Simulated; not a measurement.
# How long are the bonds of InSb₀.₁₈₈As₀.₄₀₆P₀.₄₀₆?

A zinc-blende alloy, InSb₀.₁₈₈As₀.₄₀₆P₀.₄₀₆, in a cell of 64 atoms, relaxed to a mean lattice constant of 6.175 Å. A PBE calculation by the program (a plane-wave cutoff of 420 eV and 2 × 2 × 2 k-points). The mixed sites were filled with the most evenly mixed of several hundred random fillings, and cell and atoms were relaxed.

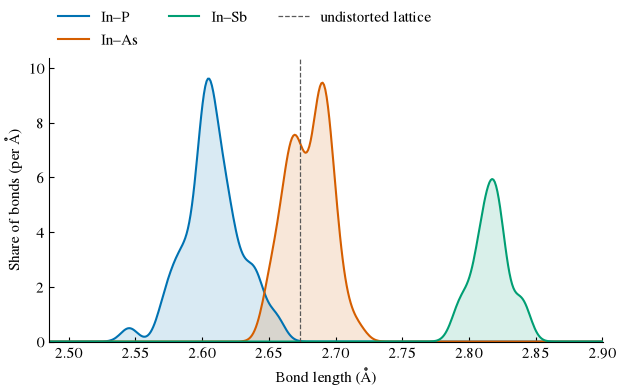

In–P bonds average 2.608 Å, In–As bonds 2.680 Å and In–Sb bonds 2.816 Å. On the undistorted lattice of this size all of them would measure 2.674 Å (dashed). X-ray diffraction sees that mean lattice; the bonds keep much of their own lengths by bending the angles. The curves are smoothed by 0.006 Å.

Measured cost: 7.4 min on 8 threads of Intel Xeon at 2.70GHz, shared host (cell relaxation, PBE, In32Sb6As13P13, 64 atoms, k-mesh 2×2×2, cutoff 420 eV).
